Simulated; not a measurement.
# Geometry relaxation of Al9Ru6N (part 1 of 3)

The run: geometry relaxation of Al9Ru6N (slab, 16 atoms in the cell). Method and program: DFT PBE, scalar-relativistic, plane waves, PAW, no spin polarisation.

The structure derives from a Materials Project entry. The input holds or restrains some coordinates. Forces given for the steps count only the free coordinates. It belongs to a series of runs on one base structure; here: N put at a top Ru site. Figures and captions count atoms from 1; the log counts them from 0 in places.

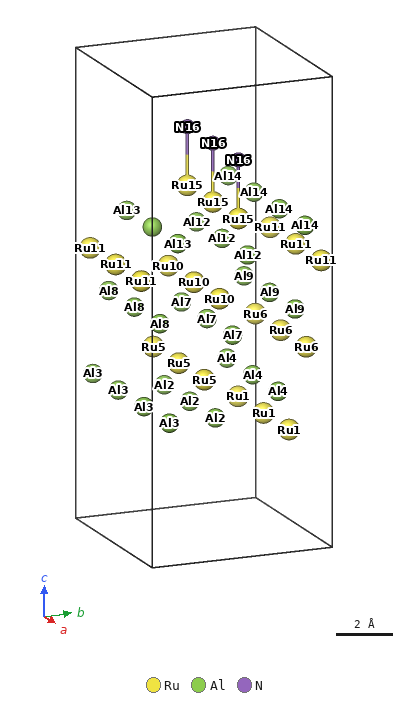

*The input geometry (ball-and-stick view of the 3 × 1 repeat of the cell, with the vacuum cut short, seen slightly off an axis; atoms are numbered from 1 in the order of the input). An atom can appear more than once, as a periodic image.*

Input file:
```yaml
crystal:
  lattice:
    - [3.1015629164, 0.0, 0.0]
    - [-1.5507814582, 7.3453579744, 0.0]
    - [0.0, 0.0, 27.4523326558]
  atoms:
    - { symbol: Ru, position: [0.4210253744, 0.8420507488, 0.3096276045] }
    - { symbol: Al, position: [0.2298244163, 0.4596488325, 0.3317276279] }
    - { symbol: Al, position: [0.0445733492, 0.0891466984, 0.3531399311] }
    - { symbol: Al, position: [0.8593222821, 0.7186445642, 0.3745522343] }
    - { symbol: Ru, position: [0.668121324, 0.336242648, 0.3966522576] }
    - { symbol: Ru, position: [0.4655987236, 0.9311974472, 0.4200608965] }
    - { symbol: Al, position: [0.2743977654, 0.5487955309, 0.4421609197] }
    - { symbol: Al, position: [0.0861469816, 0.1719748991, 0.463934981] }
    - { symbol: Al, position: [0.9036796519, 0.8068425567, 0.4844614334] }
    - { symbol: Ru, position: [0.7077238586, 0.4148400664, 0.5048238177] }
    - { symbol: Ru, position: [0.5048824873, 0.0089690338, 0.5355060167] }
    - { symbol: Al, position: [0.3139036712, 0.6271150248, 0.5492553466] }
    - { symbol: Al, position: [0.1328645266, 0.2651219109, 0.5707095478] }
    - { symbol: Al, position: [0.9294978828, 0.8579444961, 0.5967513513] }
    - { symbol: Ru, position: [0.7567454205, 0.5130393047, 0.6116918281] }
    - { symbol: "N", position: [0.7567454205, 0.5130393047, 0.6911022019] }
basis:
  ecutwfc: 420
kpoints:
  mp_grid: { grid: [10, 4, 1] }
hamiltonian:
  xc: pbe
scf:
  occupations: { method: gaussian, width: 0.1 }
output:
  forces: true
  eigenvalues: true
  write_density: true
  write_potential: true
  elf: true
  volumetric_format: npy
relax:
  adjacent_minimum: "off"
  f_tol: 0.03
  max_steps: 70
  constraints: [{ sites: [0, 1, 2, 3, 4, 5, 6] }]
efield:
  axis: 3
  dipole_correction: true
  ramp_width: 0.04
```

Command:
```bash
dft run input.yaml --threads 2 --pin off --max-ram 5120MiB --backend cpu --events-out ev --progress --plain --runs-dir out
```

Output:
```
Engine: dft, x86_64-unknown-linux-gnu
Pseudopotentials: kind: paw
Pseudopotential: Ru, paw, valence charge 16, recommended cutoff 420 eV (normal), Ru.paw
Pseudopotential: Al, paw, valence charge 3, recommended cutoff 420 eV (normal), Al.paw
Pseudopotential: N, paw, valence charge 5, recommended cutoff 420 eV (normal), N.paw
Functional definition: PBE
  parameter kappa = 0.804
  parameter beta = 0.06672455060314922
  exchange = pbe_x(kappa = kappa, mu = beta*pi^2/3)
  correlation = pbe_c(beta = beta)
Crystal: 16 atoms, lattice volume = 625.422 Å³
Basis set: ecut = 420 eV, 12219 PW (Γ), exchange–correlation on 48×108×384 points (8 copies of the dense FFT grid, shifted against one another)
Bands: 80, of which v1, the nominal top of the filled ones, is band 64 counted from 1 (63 counted from 0)
Symmetry: 1 space group operations
Space group: P1 (ITA 1), of the structure as read, at distance tolerance 8.6e-5 Å
k-points: 22 of 40 (time reversal used)
Non-local potential: Ru, projectors of the file, l = 0: 3, l = 1: 2, l = 2: 2, l = 3: 1
Non-local potential: Al, projectors of the file, l = 0: 2, l = 1: 2, l = 2: 1
Non-local potential: N, projectors of the file, l = 0: 2, l = 1: 2, l = 2: 1
PAW form: soft (Blöchl's): semilocal exchange-correlation on the pseudo side does not see the compensation charge
PAW one-centre angular grid: Ru, 590 points (default); XC on 64 Gauss nodes
PAW one-centre angular grid: Al, 110 points (default); XC on 64 Gauss nodes
PAW one-centre angular grid: N, 110 points (default); XC on 64 Gauss nodes
Initial density: superposition of atomic densities (neutral atoms: chi_scale 0, normalization atom), corrected by the library's trained network
Initial wavefunctions: pseudopotential atomic-orbital guess
Functional: x = pbe(κ = 0.804, μ = 0.2195149727645171), c = pbe(β = 0.06672455060314922)
SCF iter   1: F=—  HF=-40493.258397 eV  |F-HF|=—  |Δ(HF+E_count)|=         —  Δρ=5.65e-3  dr2=1.47e-1  ethr=1.77e-3  p=-0.327 e·Å  D=-9.47e-2 V/Å  ΔV_dip=2.60 eV  dr2_dipole=6.98e-4  V_vac-E_F(+/−)=6.71/4.11 eV  ⟨swp⟩=9.5  Hψ=8992  notcnv=0  defer=9
efield: sawtooth ramp at fractional position 0.9804 (placed from the atoms, in the widest stretch of the axis that holds none; the zero of the levels goes with the place), width 0.0400; the density the first Hamiltonian is built on has a dipole p = -0.327 e·Å; the dipole correction subtracts the counter field D = -9.47e-2 V/Å, which shifts the + side's vacuum level by +2.60 eV against the − side's; the planar-averaged density in the ramp window peaks in size at 1.2e-5 e/Å³
preconditioner: auto → LDOS  [metal: Δε(μ)=0.040 eV  Ē_g=5.379 eV  σ=0.100 eV  W_gap=0.22  n_scr=86 (ndim 8)  ℏωp=13.3 eV  f_vac=0.561  D(μ)=8.28/eV (n_scr^D=34)  β→1.0]
SCF iter   2: F=—  HF=-40493.260683 eV  |F-HF|=—  |Δ(HF+E_count)|=   2.29e-3  Δρ=4.06e-3  dr2=5.50e-1  ethr=1.15e-4  p=-0.322 e·Å  D=-9.31e-2 V/Å  ΔV_dip=2.56 eV  dr2_dipole=2.33e-1  V_vac-E_F(+/−)=6.55/3.99 eV  ⟨swp⟩=2.8  Hψ=4170  notcnv=0  defer=142
SCF iter   3: F=—  HF=-40493.242991 eV  |F-HF|=—  |Δ(HF+E_count)|=   1.77e-2  Δρ=1.04e-3  dr2=1.17e-2  ethr=1.15e-4  p=-0.328 e·Å  D=-9.50e-2 V/Å  ΔV_dip=2.61 eV  dr2_dipole=3.44e-3  V_vac-E_F(+/−)=6.57/3.97 eV  ⟨swp⟩=2.4  Hψ=2365  notcnv=0  defer=142
SCF iter   4: F=—  HF=-40493.244468 eV  |F-HF|=—  |Δ(HF+E_count)|=   1.48e-3  Δρ=3.14e-4  dr2=1.05e-3  ethr=9.16e-6  p=-0.327 e·Å  D=-9.47e-2 V/Å  ΔV_dip=2.60 eV  dr2_dipole=2.52e-4  V_vac-E_F(+/−)=6.57/3.97 eV  ⟨swp⟩=2.2  Hψ=2603  notcnv=0  defer=81
SCF iter   5: F=—  HF=-40493.244673 eV  |F-HF|=—  |Δ(HF+E_count)|=   2.05e-4  Δρ=2.18e-4  dr2=5.75e-4  ethr=8.23e-7  p=-0.327 e·Å  D=-9.46e-2 V/Å  ΔV_dip=2.60 eV  dr2_dipole=6.97e-6  V_vac-E_F(+/−)=6.57/3.97 eV  ⟨swp⟩=2.7  Hψ=3071  notcnv=0  defer=76
SCF iter   6: F=—  HF=-40493.244633 eV  |F-HF|=—  |Δ(HF+E_count)|=   4.00e-5  Δρ=6.13e-5  dr2=5.17e-5  ethr=4.49e-7  p=-0.327 e·Å  D=-9.46e-2 V/Å  ΔV_dip=2.60 eV  dr2_dipole=7.37e-6  V_vac-E_F(+/−)=6.57/3.97 eV  ⟨swp⟩=2.1  Hψ=2413  notcnv=0  defer=76
SCF iter   7: F=-40493.244645 eV  HF=-40493.244652 eV  |F-HF|=6.65e-6  |Δ(HF+E_count)|=   1.90e-5  Δρ=2.56e-5  dr2=1.10e-5  ethr=1.76e-8  p=-0.327 e·Å  D=-9.45e-2 V/Å  ΔV_dip=2.60 eV  dr2_dipole=2.43e-6  V_vac-E_F(+/−)=6.57/3.97 eV  ⟨swp⟩=28.1  Hψ=21490  notcnv=0
SCF 1 converged in 7 iterations: F = -40493.244645 eV  dr2 = 1.10e-5
  greatest PAW one-centre occupation: 0.999 electrons in one spin orbital (limit 2), on the Ru atom at site 0 (counted from 0), in its partial waves of l = 0
relax step   1: F+E_penalty+E_count = -40493.24464548 eV  Δ(F+E_penalty+E_count) = +0.000e0 eV  max|allowed force component| = 6.524e0 eV/Å  Δτ_max = 0.0000 Å  (7 SCF iters, dr2 threshold 2.25e-5 eV, accepted)
Initial density: handed on by an earlier stage of this run
Initial wavefunctions: those handed on with the density
iter 1 solved again at ethr=1.98e-3 eV; its pass at ethr=3.10e-3 eV (dr2=2.53e0 eV) is discarded
SCF iter   1: F=—  HF=-40495.491131 eV  |F-HF|=—  |Δ(HF+E_count)|=         —  Δρ=1.57e-2  dr2=2.47e0  ethr=1.98e-3  p=-0.327 e·Å  D=-9.45e-2 V/Å  ΔV_dip=2.60 eV  dr2_dipole=6.93e-2  V_vac-E_F(+/−)=6.52/3.93 eV  ⟨swp⟩=1.0  Hψ=6118  notcnv=0  defer=145
efield: sawtooth ramp at fractional position 0.9804 (handed on by an earlier solve), width 0.0400; the density the first Hamiltonian is built on has a dipole p = -0.327 e·Å; the dipole correction subtracts the counter field D = -9.45e-2 V/Å, which shifts the + side's vacuum level by +2.60 eV against the − side's; the planar-averaged density in the ramp window peaks in size at 5.9e-7 e/Å³
preconditioner: auto → LDOS  [metal: Δε(μ)=0.040 eV  Ē_g=5.548 eV  σ=0.100 eV  W_gap=0.22  n_scr=86 (ndim 8)  ℏωp=13.3 eV  f_vac=0.563  D(μ)=6.49/eV (n_scr^D=28)  β→1.0]
SCF iter   2: F=—  HF=-40495.514213 eV  |F-HF|=—  |Δ(HF+E_count)|=   2.31e-2  Δρ=1.71e-2  dr2=3.09e0  ethr=1.93e-3  p=-0.295 e·Å  D=-8.53e-2 V/Å  ΔV_dip=2.34 eV  dr2_dipole=2.21e-1  V_vac-E_F(+/−)=6.30/3.96 eV  ⟨swp⟩=3.1  Hψ=3433  notcnv=0  defer=145
SCF iter   3: F=—  HF=-40495.313638 eV  |F-HF|=—  |Δ(HF+E_count)|=   2.01e-1  Δρ=2.47e-3  dr2=1.94e-2  ethr=1.93e-3  p=-0.280 e·Å  D=-8.10e-2 V/Å  ΔV_dip=2.22 eV  dr2_dipole=1.11e-3  V_vac-E_F(+/−)=6.20/3.97 eV  ⟨swp⟩=2.0  Hψ=2574  notcnv=0  defer=145
SCF iter   4: F=—  HF=-40495.320561 eV  |F-HF|=—  |Δ(HF+E_count)|=   6.92e-3  Δρ=9.31e-4  dr2=9.80e-3  ethr=1.52e-5  p=-0.274 e·Å  D=-7.92e-2 V/Å  ΔV_dip=2.17 eV  dr2_dipole=3.87e-4  V_vac-E_F(+/−)=6.15/3.97 eV  ⟨swp⟩=2.4  Hψ=3305  notcnv=0  defer=155
SCF iter   5: F=—  HF=-40495.321708 eV  |F-HF|=—  |Δ(HF+E_count)|=   1.15e-3  Δρ=6.04e-4  dr2=5.25e-3  ethr=7.66e-6  p=-0.271 e·Å  D=-7.84e-2 V/Å  ΔV_dip=2.15 eV  dr2_dipole=8.14e-4  V_vac-E_F(+/−)=6.13/3.98 eV  ⟨swp⟩=1.6  Hψ=1901  notcnv=0  defer=155
SCF iter   6: F=—  HF=-40495.321740 eV  |F-HF|=—  |Δ(HF+E_count)|=   3.15e-5  Δρ=2.41e-4  dr2=8.92e-4  ethr=4.10e-6  p=-0.271 e·Å  D=-7.84e-2 V/Å  ΔV_dip=2.15 eV  dr2_dipole=1.88e-4  V_vac-E_F(+/−)=6.13/3.98 eV  ⟨swp⟩=1.3  Hψ=1647  notcnv=0  defer=155
SCF iter   7: F=—  HF=-40495.321842 eV  |F-HF|=—  |Δ(HF+E_count)|=   1.03e-4  Δρ=4.31e-5  dr2=3.31e-5  ethr=6.97e-7  p=-0.271 e·Å  D=-7.84e-2 V/Å  ΔV_dip=2.15 eV  dr2_dipole=1.14e-5  V_vac-E_F(+/−)=6.13/3.98 eV  ⟨swp⟩=2.0  Hψ=2439  notcnv=0  defer=155
SCF iter   8: F=-40495.321871 eV  HF=-40495.321867 eV  |F-HF|=4.59e-6  |Δ(HF+E_count)|=   2.46e-5  Δρ=1.72e-5  dr2=3.02e-6  ethr=2.59e-8  p=-0.271 e·Å  D=-7.85e-2 V/Å  ΔV_dip=2.15 eV  dr2_dipole=3.97e-7  V_vac-E_F(+/−)=6.13/3.98 eV  ⟨swp⟩=27.4  Hψ=19545  notcnv=0
SCF 2 converged in 8 iterations: F = -40495.321871 eV  dr2 = 3.02e-6
[... from here on the iterations of each SCF are left out, up to the last one ...]
relax step   2: F+E_penalty+E_count = -40495.32187146 eV  Δ(F+E_penalty+E_count) = -2.077e0 eV  max|allowed force component| = 5.059e0 eV/Å  Δτ_max = 0.1947 Å  (8 SCF iters, dr2 threshold 1.00e-4 eV, accepted)
efield: sawtooth ramp at fractional position 0.9804 (handed on by an earlier solve), width 0.0400; the density the first Hamiltonian is built on has a dipole p = -0.271 e·Å; the dipole correction subtracts the counter field D = -7.85e-2 V/Å, which shifts the + side's vacuum level by +2.15 eV against the − side's; the planar-averaged density in the ramp window peaks in size at 7.1e-7 e/Å³
preconditioner: auto → LDOS  [metal: Δε(μ)=0.053 eV  Ē_g=5.897 eV  σ=0.100 eV  W_gap=0.29  n_scr=86 (ndim 8)  ℏωp=13.3 eV  f_vac=0.566  D(μ)=4.71/eV (n_scr^D=24)  β→1.0]
SCF 3 converged in 6 iterations: F = -40494.958533 eV  dr2 = 7.17e-5
relax step   3: F+E_penalty+E_count = -40494.95853319 eV  Δ(F+E_penalty+E_count) = +3.633e-1 eV  max|allowed force component| = 1.246e1 eV/Å  Δτ_max = 0.1948 Å  (6 SCF iters, dr2 threshold 1.00e-4 eV, rejected (line search))
efield: sawtooth ramp at fractional position 0.9804 (handed on by an earlier solve), width 0.0400; the density the first Hamiltonian is built on has a dipole p = -0.140 e·Å; the dipole correction subtracts the counter field D = -4.06e-2 V/Å, which shifts the + side's vacuum level by +1.11 eV against the − side's; the planar-averaged density in the ramp window peaks in size at 5.1e-7 e/Å³
preconditioner: auto → LDOS  [metal: Δε(μ)=0.047 eV  Ē_g=5.663 eV  σ=0.100 eV  W_gap=0.25  n_scr=86 (ndim 8)  ℏωp=13.3 eV  f_vac=0.567  D(μ)=7.05/eV (n_scr^D=30)  β→1.0]
SCF 4 converged in 9 iterations: F = -40495.892385 eV  dr2 = 3.94e-8
relax step   4: F+E_penalty+E_count = -40495.89238508 eV  Δ(F+E_penalty+E_count) = -5.705e-1 eV  max|allowed force component| = 8.378e-1 eV/Å  Δτ_max = 0.0947 Å  (9 SCF iters, accepted)
efield: sawtooth ramp at fractional position 0.9804 (handed on by an earlier solve), width 0.0400; the density the first Hamiltonian is built on has a dipole p = -0.224 e·Å; the dipole correction subtracts the counter field D = -6.48e-2 V/Å, which shifts the + side's vacuum level by +1.78 eV against the − side's; the planar-averaged density in the ramp window peaks in size at 7.0e-7 e/Å³
preconditioner: auto → LDOS  [metal: Δε(μ)=0.023 eV  Ē_g=5.689 eV  σ=0.100 eV  W_gap=0.13  n_scr=86 (ndim 8)  ℏωp=13.3 eV  f_vac=0.567  D(μ)=6.42/eV (n_scr^D=28)  β→1.0]
SCF 5 converged in 5 iterations: F = -40495.910192 eV  dr2 = 1.33e-5
relax step   5: F+E_penalty+E_count = -40495.91019189 eV  Δ(F+E_penalty+E_count) = -1.781e-2 eV  max|allowed force component| = 1.061e-1 eV/Å  Δτ_max = 0.0973 Å  (5 SCF iters, dr2 threshold 4.39e-5 eV, accepted)
efield: sawtooth ramp at fractional position 0.9804 (handed on by an earlier solve), width 0.0400; the density the first Hamiltonian is built on has a dipole p = -0.215 e·Å; the dipole correction subtracts the counter field D = -6.21e-2 V/Å, which shifts the + side's vacuum level by +1.70 eV against the − side's; the planar-averaged density in the ramp window peaks in size at 5.8e-7 e/Å³
preconditioner: auto → LDOS  [metal: Δε(μ)=0.026 eV  Ē_g=5.679 eV  σ=0.100 eV  W_gap=0.15  n_scr=86 (ndim 8)  ℏωp=13.3 eV  f_vac=0.567  D(μ)=6.51/eV (n_scr^D=28)  β→1.0]
SCF 6 converged in 11 iterations: F = -40495.917047 eV  dr2 = 1.22e-10
relax step   6: F+E_penalty+E_count = -40495.91704735 eV  Δ(F+E_penalty+E_count) = -6.855e-3 eV  max|allowed force component| = 2.727e-1 eV/Å  Δτ_max = 0.1445 Å  (11 SCF iters, accepted)
efield: sawtooth ramp at fractional position 0.9804 (handed on by an earlier solve), width 0.0400; the density the first Hamiltonian is built on has a dipole p = -0.218 e·Å; the dipole correction subtracts the counter field D = -6.32e-2 V/Å, which shifts the + side's vacuum level by +1.73 eV against the − side's; the planar-averaged density in the ramp window peaks in size at 5.8e-7 e/Å³
preconditioner: auto → LDOS  [metal: Δε(μ)=0.011 eV  Ē_g=5.688 eV  σ=0.100 eV  W_gap=0.06  n_scr=86 (ndim 8)  ℏωp=13.3 eV  f_vac=0.567  D(μ)=6.69/eV (n_scr^D=30)  β→1.0]
SCF 7 converged in 6 iterations: F = -40495.921751 eV  dr2 = 2.37e-6
relax step   7: F+E_penalty+E_count = -40495.92175093 eV  Δ(F+E_penalty+E_count) = -4.704e-3 eV  max|allowed force component| = 1.040e-1 eV/Å  Δτ_max = 0.1078 Å  (6 SCF iters, dr2 threshold 4.65e-6 eV, accepted)
efield: sawtooth ramp at fractional position 0.9804 (handed on by an earlier solve), width 0.0400; the density the first Hamiltonian is built on has a dipole p = -0.216 e·Å; the dipole correction subtracts the counter field D = -6.26e-2 V/Å, which shifts the + side's vacuum level by +1.72 eV against the − side's; the planar-averaged density in the ramp window peaks in size at 5.3e-7 e/Å³
preconditioner: auto → LDOS  [metal: Δε(μ)=0.026 eV  Ē_g=5.689 eV  σ=0.100 eV  W_gap=0.15  n_scr=86 (ndim 8)  ℏωp=13.3 eV  f_vac=0.567  D(μ)=6.63/eV (n_scr^D=30)  β→1.0]
SCF 8 converged in 6 iterations: F = -40495.923211 eV  dr2 = 6.96e-7
relax step   8: F+E_penalty+E_count = -40495.92321117 eV  Δ(F+E_penalty+E_count) = -1.460e-3 eV  max|allowed force component| = 5.706e-2 eV/Å  Δτ_max = 0.0659 Å  (6 SCF iters, dr2 threshold 1.58e-6 eV, accepted)
```

Timing: the PBE relaxation behind this (16 atoms in its input) took 8.9 min on 2 threads of AMD EPYC 7R43 (Zen 3), with a peak memory of 1.4 GiB. The host was shared, so the time is rough. The program was a development build.
